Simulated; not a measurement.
# C2H6FNO: single points with varied inputs

How do the results and run time of C2H6FNO respond when the settings are drawn wide?

Program: an electronic-structure code, Gaussian basis. Level of theory: the settings change from run to run. These are calculated values, not measurements.

**1. The geometry**

The structure was relaxed beforehand with PBE0-D4 in a triple-zeta def2 set.

SMILES `COC(N)F`, 11 atoms, charge 0, spin multiplicity 1.

Atoms are counted from 1 here; the program's logs count them from 0.

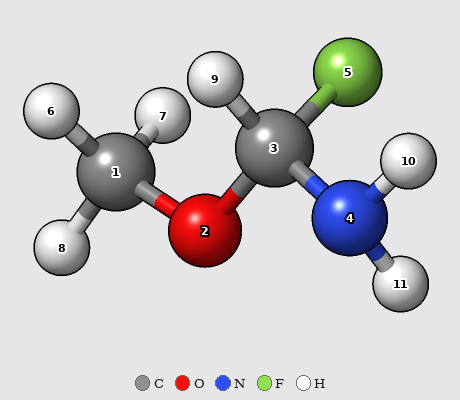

The geometry (carbon grey, oxygen red, nitrogen blue, fluorine green, hydrogen white); atoms are numbered from 1 in the order of the file.

**2. PBE0/cc-pVDZ**

This run has D3(BJ) dispersion.

File in.yaml:

```yaml
crystal:
  periodic: [false, false, false]
  atoms:
    - {symbol: C, position_ang: [-1.581368, 0.362376, 0.406793]}
    - {symbol: O, position_ang: [-0.555684, -0.548677, 0.073699]}
    - {symbol: C, position_ang: [0.680174, 0.016874, -0.033938]}
    - {symbol: N, position_ang: [1.616981, -1.003353, -0.239429]}
    - {symbol: F, position_ang: [0.656172, 0.942878, -1.102567]}
    - {symbol: H, position_ang: [-1.346685, 0.891060, 1.338696]}
    - {symbol: H, position_ang: [-1.739989, 1.092627, -0.390365]}
    - {symbol: H, position_ang: [-2.486778, -0.225089, 0.549146]}
    - {symbol: H, position_ang: [0.943164, 0.629547, 0.838877]}
    - {symbol: H, position_ang: [2.539428, -0.626268, -0.402777]}
    - {symbol: H, position_ang: [1.339882, -1.588976, -1.017333]}
basis:
  gaussian: {orbitals: cc-pVDZ}
hamiltonian: {xc: {name: PBE0}, dispersion: d3bj}
output: {forces: true}
```

Started as:

```bash
> dft run in.yaml --threads 4 --pin off --events-out ev --progress --plain --max-ram 10444MiB
```

The log of the run (excerpt; [...] marks lines left out):

```text
Functional definition: PBE0
  name "PBE0"
  cite "Adamo & Barone, J. Chem. Phys. 110, 6158 (1999) doi:10.1063/1.478522"
  cite "Perdew, Burke & Ernzerhof, Phys. Rev. Lett. 77, 3865 (1996) doi:10.1103/PhysRevLett.77.3865"
  parent pbe
[...]
911 factors; integrals over basis functions are off by at most 1.2e-3 eV
[...]
mean field -8416.99915388 eV, -309.3190136582 hartree, gradient 3.7e-5 eV, S^2 0.000000; 0 other end points of the search recorded, 0 dependent functions left out
[...]
reference -8416.99917726 eV, -309.3190145174 hartree; 21, 21 occupied and 79, 79 virtual orbitals, 911 factors
Total energy: -8417.13912337 eV, -309.3241574419 hartree
Atom 0 at    -1.581368     0.362376     0.406793 Å, force     0.260550    -0.167847    -0.089384 eV/Å
Atom 1 at    -0.555684    -0.548677     0.073699 Å, force    -0.108943    -0.190381     0.007059 eV/Å
Atom 2 at     0.680174     0.016874    -0.033938 Å, force     0.039311     0.065915    -0.278084 eV/Å
Atom 3 at     1.616981    -1.003353    -0.239429 Å, force    -0.160011    -0.136718     0.453019 eV/Å
Atom 4 at     0.656172     0.942878    -1.102567 Å, force    -0.046147     0.043391    -0.037491 eV/Å
Atom 5 at    -1.346685     0.891060     1.338696 Å, force     0.043894     0.160621     0.250336 eV/Å
Atom 6 at    -1.739989     1.092627    -0.390365 Å, force    -0.027266     0.216159    -0.212926 eV/Å
Atom 7 at    -2.486778    -0.225089     0.549146 Å, force    -0.242766    -0.161516     0.041052 eV/Å
Atom 8 at     0.943164     0.629547     0.838877 Å, force     0.086169     0.140104     0.249687 eV/Å
Atom 9 at     2.539428    -0.626268    -0.402777 Å, force     0.218988     0.124142    -0.115514 eV/Å
Atom 10 at     1.339882    -1.588976    -1.017333 Å, force    -0.063780    -0.093872    -0.267755 eV/Å
Dipole moment:     0.033658     0.059959     0.084691 e Å
```

Wall time 1.1 s (4 threads of Arm Neoverse V1, shared host).

Largest force 0.500 eV/Å, dipole 0.52 D.

**3. rPW86-PBE/6-31G***

This run has unrestricted orbitals.

Edit in.yaml of step 2 so:

```diff
@@ -15,4 +15,5 @@
 basis:
-  gaussian: {orbitals: cc-pVDZ}
-hamiltonian: {xc: {name: PBE0}, dispersion: d3bj}
+  gaussian: {orbitals: "6-31G*"}
+magnetization: {spin_polarized: true, initial_magnetization: 0}
+hamiltonian: {xc: {name: rPW86-PBE}}
 output: {forces: true}
```

Same command.

The log of the run (excerpt; [...] marks lines left out):

```text
Functional definition: rPW86-PBE
  name "rPW86-PBE"
  cite "Murray, Lee & Langreth, J. Chem. Theory Comput. 5, 2754 (2009) doi:10.1021/ct900365q"
  cite "Perdew, Burke & Ernzerhof, Phys. Rev. Lett. 77, 3865 (1996) doi:10.1103/PhysRevLett.77.3865"
  parent pbe
[...]
1045 factors; their error is unknown
[...]
mean field -8441.14272684 eV, -310.2062735994 hartree, gradient 8.3e-6 eV, S^2 0.000000; 0 other end points of the search recorded, 0 dependent functions left out
[...]
reference -8441.14279666 eV, -310.2062761651 hartree; 21, 21 occupied and 66, 66 virtual orbitals, 1045 factors
Total energy: -8441.14279666 eV, -310.2062761651 hartree
Atom 0 at    -1.581368     0.362376     0.406793 Å, force    -0.317215     0.254101     0.055050 eV/Å
Atom 1 at    -0.555684    -0.548677     0.073699 Å, force    -0.385071    -1.062399     0.014812 eV/Å
Atom 2 at     0.680174     0.016874    -0.033938 Å, force     0.354120     0.304960     0.297610 eV/Å
Atom 3 at     1.616981    -1.003353    -0.239429 Å, force     0.202289    -0.607697     0.547388 eV/Å
Atom 4 at     0.656172     0.942878    -1.102567 Å, force    -0.006558     0.772532    -0.805666 eV/Å
Atom 5 at    -1.346685     0.891060     1.338696 Å, force     0.031051     0.195636     0.273922 eV/Å
Atom 6 at    -1.739989     1.092627    -0.390365 Å, force    -0.058315     0.242458    -0.204711 eV/Å
Atom 7 at    -2.486778    -0.225089     0.549146 Å, force    -0.260135    -0.161759     0.045208 eV/Å
Atom 8 at     0.943164     0.629547     0.838877 Å, force     0.126781     0.108897     0.312952 eV/Å
Atom 9 at     2.539428    -0.626268    -0.402777 Å, force     0.411187     0.180602    -0.136139 eV/Å
Atom 10 at     1.339882    -1.588976    -1.017333 Å, force    -0.098135    -0.227332    -0.400427 eV/Å
Dipole moment:     0.028286     0.083076     0.028444 e Å
```

Run time: 3.2 s. Hardware: 4 threads of Arm Neoverse V1, shared host.

Largest force 1.130 eV/Å, dipole 0.44 D, ⟨S²⟩ 0.000.

**4. HSE06/ANO-RCC-VTZP**

Edit in.yaml of step 3 so:

```diff
@@ -15,5 +15,4 @@
 basis:
-  gaussian: {orbitals: "6-31G*"}
-magnetization: {spin_polarized: true, initial_magnetization: 0}
-hamiltonian: {xc: {name: rPW86-PBE}}
+  gaussian: {orbitals: ANO-RCC-VTZP}
+hamiltonian: {xc: {name: HSE06}}
 output: {forces: true}
```

Launched as before.

The log of the run (excerpt; [...] marks lines left out):

```text
Functional definition: HSE06
  name "HSE06"
  cite "Heyd, Scuseria & Ernzerhof, J. Chem. Phys. 118, 8207 (2003) doi:10.1063/1.1564060"
  cite "Krukau, Vydrov, Izmaylov & Scuseria, J. Chem. Phys. 125, 224106 (2006) doi:10.1063/1.2404663"
  cite "Heyd & Scuseria, J. Chem. Phys. 120, 7274 (2004) doi:10.1063/1.1668634"
  cite "Ernzerhof & Perdew, J. Chem. Phys. 109, 3313 (1998) doi:10.1063/1.476928"
  cite "Perdew, Burke & Ernzerhof, Phys. Rev. Lett. 77, 3865 (1996) doi:10.1103/PhysRevLett.77.3865"
  parent pbe
[...]
  # The whole range is PBE's own exchange, as in plane waves. The composition of these papers is wPBEh.
[...]
1466 factors; their error is unknown
122 factors; integrals over basis functions are off by at most 6.9e-7 eV
[...]
Atom 1 at    -0.555684    -0.548677     0.073699 Å, force     0.005530    -0.002948    -0.000416 eV/Å
Atom 2 at     0.680174     0.016874    -0.033938 Å, force     0.012551     0.009436     0.051305 eV/Å
Atom 3 at     1.616981    -1.003353    -0.239429 Å, force     0.025342    -0.019594    -0.024491 eV/Å
Atom 4 at     0.656172     0.942878    -1.102567 Å, force    -0.001199     0.022256    -0.014902 eV/Å
Atom 5 at    -1.346685     0.891060     1.338696 Å, force    -0.006323    -0.017451    -0.024446 eV/Å
Atom 6 at    -1.739989     1.092627    -0.390365 Å, force     0.000442    -0.022921     0.019897 eV/Å
Atom 7 at    -2.486778    -0.225089     0.549146 Å, force     0.030495     0.018246    -0.005739 eV/Å
Atom 8 at     0.943164     0.629547     0.838877 Å, force    -0.013727    -0.018694    -0.037300 eV/Å
Atom 9 at     2.539428    -0.626268    -0.402777 Å, force    -0.029404    -0.018883    -0.001677 eV/Å
Atom 10 at     1.339882    -1.588976    -1.017333 Å, force     0.024541     0.016581     0.020512 eV/Å
Dipole moment:     0.019492     0.063782     0.116258 e Å
```

Run time: 8.5 s. Hardware: 4 threads of Arm Neoverse V1, shared host; peak memory 0.91 GiB.

Largest force 0.061 eV/Å, dipole 0.64 D.

**5. r2SCAN/def2-TZVPP**

This run has atoms shaken by 0.08 Å, relativity set to scalar.

File in.yaml:

```yaml
crystal:
  periodic: [false, false, false]
  atoms:
    - {symbol: C, position_ang: [-1.548247, 0.304486, 0.335212]}
    - {symbol: O, position_ang: [-0.518937, -0.441501, 0.117717]}
    - {symbol: C, position_ang: [0.588620, 0.015741, -0.109883]}
    - {symbol: N, position_ang: [1.614731, -1.030502, -0.215990]}
    - {symbol: F, position_ang: [0.709535, 0.888755, -1.027425]}
    - {symbol: H, position_ang: [-1.525680, 1.065733, 1.228896]}
    - {symbol: H, position_ang: [-1.664695, 1.230865, -0.408977]}
    - {symbol: H, position_ang: [-2.592745, -0.197492, 0.481635]}
    - {symbol: H, position_ang: [1.033453, 0.662222, 0.831101]}
    - {symbol: H, position_ang: [2.641004, -0.617031, -0.473548]}
    - {symbol: H, position_ang: [1.243091, -1.514105, -1.054241]}
basis:
  gaussian: {orbitals: def2-TZVPP}
hamiltonian: {xc: {name: r2SCAN}, pseudopotentials: {relativity: scalar}}
output: {forces: true}
```

Same command.

The log of the run (excerpt; [...] marks lines left out):

```text
Functional definition: r2SCAN
  name "r2SCAN"
  cite "Furness, Kaplan, Ning, Perdew & Sun, J. Phys. Chem. Lett. 11, 8208 (2020) doi:10.1021/acs.jpclett.0c02405"
  cite "Furness, Kaplan, Ning, Perdew & Sun, J. Phys. Chem. Lett. 11, 9248 (2020) doi:10.1021/acs.jpclett.0c03077"
  parent r2scan
[...]
1176 factors; their error is unknown
[...]
mean field -8427.49351962 eV, -309.7046744856 hartree, gradient 3.1e-5 eV, S^2 0.000000; 0 other end points of the search recorded, 0 dependent functions left out
[...]
reference -8427.49353071 eV, -309.7046748934 hartree; 21, 21 occupied and 218, 218 virtual orbitals, 1176 factors
Total energy: -8427.49353071 eV, -309.7046748934 hartree
Relativity: scalar
Atom 0 at    -1.548247     0.304486     0.335212 Å, force    -6.221564     6.833311     1.123148 eV/Å
Atom 1 at    -0.518937    -0.441501     0.117717 Å, force    -4.219215    -6.481961    -0.088105 eV/Å
Atom 2 at     0.588620     0.015741    -0.109883 Å, force    10.735649     2.249431     6.478775 eV/Å
Atom 3 at     1.614731    -1.030502    -0.215990 Å, force     1.057418     0.329341    -1.791046 eV/Å
Atom 4 at     0.709535     0.888755    -1.027425 Å, force    -0.638176     3.330788    -5.085218 eV/Å
Atom 5 at    -1.525680     1.065733     1.228896 Å, force     0.777930    -1.818952    -0.362848 eV/Å
Atom 6 at    -1.664695     1.230865    -0.408977 Å, force    -0.031175    -2.337401     0.401322 eV/Å
Atom 7 at    -2.592745    -0.197492     0.481635 Å, force     2.301377     0.302515    -0.692078 eV/Å
Atom 8 at     1.033453     0.662222     0.831101 Å, force    -1.145757    -1.060051    -0.916094 eV/Å
Atom 9 at     2.641004    -0.617031    -0.473548 Å, force    -3.640535    -0.973822     0.660030 eV/Å
Atom 10 at     1.243091    -1.514105    -1.054241 Å, force     1.024048    -0.373199     0.272114 eV/Å
Dipole moment:    -0.132832     0.098151    -0.129824 e Å
```

It took 3.9 s on 4 threads of Arm Neoverse V1, shared host.

Largest force 12.739 eV/Å, dipole 1.01 D.

**6. revPBE/cc-pVTZ**

Set apart from the defaults: multiplicity 3, a point charge of 0.50 e beside it, D4 dispersion, high accuracy.

File in.yaml:

```yaml
crystal:
  periodic: [false, false, false]
  atoms:
    - {symbol: C, position_ang: [-1.581368, 0.362376, 0.406793]}
    - {symbol: O, position_ang: [-0.555684, -0.548677, 0.073699]}
    - {symbol: C, position_ang: [0.680174, 0.016874, -0.033938]}
    - {symbol: N, position_ang: [1.616981, -1.003353, -0.239429]}
    - {symbol: F, position_ang: [0.656172, 0.942878, -1.102567]}
    - {symbol: H, position_ang: [-1.346685, 0.891060, 1.338696]}
    - {symbol: H, position_ang: [-1.739989, 1.092627, -0.390365]}
    - {symbol: H, position_ang: [-2.486778, -0.225089, 0.549146]}
    - {symbol: H, position_ang: [0.943164, 0.629547, 0.838877]}
    - {symbol: H, position_ang: [2.539428, -0.626268, -0.402777]}
    - {symbol: H, position_ang: [1.339882, -1.588976, -1.017333]}
basis:
  gaussian: {orbitals: cc-pVTZ, point_charges: [{charge: 0.50, position_ang: [5.258, -0.554, 0.718]}]}
magnetization: {spin_polarized: true, initial_magnetization: 2}
hamiltonian: {xc: {name: revPBE}, dispersion: d4}
accuracy: high
output: {forces: true}
```

The command is unchanged.

The log of the run (excerpt; [...] marks lines left out):

```text
Functional definition: revPBE
  name "revPBE"
  cite "Zhang & Yang, Phys. Rev. Lett. 80, 890 (1998) doi:10.1103/PhysRevLett.80.890"
  cite "Perdew, Burke & Ernzerhof, Phys. Rev. Lett. 77, 3865 (1996) doi:10.1103/PhysRevLett.77.3865"
[...]
4310 factors; integrals over basis functions are off by at most 5.7e-9 eV
[...]
mean field -8419.66223937 eV, -309.4168802450 hartree, gradient 5.1e-8 eV, S^2 2.003325; 4 other end points of the search recorded, 0 dependent functions left out
[...]
reference -8419.66224426 eV, -309.4168804246 hartree; 22, 20 occupied and 212, 214 virtual orbitals, 4310 factors
Total energy: -8420.27011755 eV, -309.4392193557 hartree
Atom 0 at    -1.581368     0.362376     0.406793 Å, force    -1.045549     0.361050     0.489797 eV/Å
Atom 1 at    -0.555684    -0.548677     0.073699 Å, force    -0.118380    -1.126954    -0.329059 eV/Å
Atom 2 at     0.680174     0.016874    -0.033938 Å, force    -0.700939     1.569410     1.245790 eV/Å
Atom 3 at     1.616981    -1.003353    -0.239429 Å, force    -2.768253     0.046228    -0.977079 eV/Å
Atom 4 at     0.656172     0.942878    -1.102567 Å, force     0.499356    -0.541615    -0.352068 eV/Å
Atom 5 at    -1.346685     0.891060     1.338696 Å, force     0.133172     0.182724     0.175411 eV/Å
Atom 6 at    -1.739989     1.092627    -0.390365 Å, force     0.045243     0.149273    -0.168341 eV/Å
Atom 7 at    -2.486778    -0.225089     0.549146 Å, force    -0.159372    -0.120302     0.006525 eV/Å
Atom 8 at     0.943164     0.629547     0.838877 Å, force     0.222553    -0.002110     0.138112 eV/Å
Atom 9 at     2.539428    -0.626268    -0.402777 Å, force     4.694085     0.986643     0.708697 eV/Å
Atom 10 at     1.339882    -1.588976    -1.017333 Å, force    -0.426838    -1.527224    -0.702316 eV/Å
Dipole moment:    -1.557078     0.101794     0.339692 e Å
```

It took 22 s on 4 threads of Arm Neoverse V1, shared host; peak memory 1.7 GiB.

Largest force 4.849 eV/Å, dipole 7.67 D, ⟨S²⟩ 2.003.

(Part 1 of 2 ends here.)
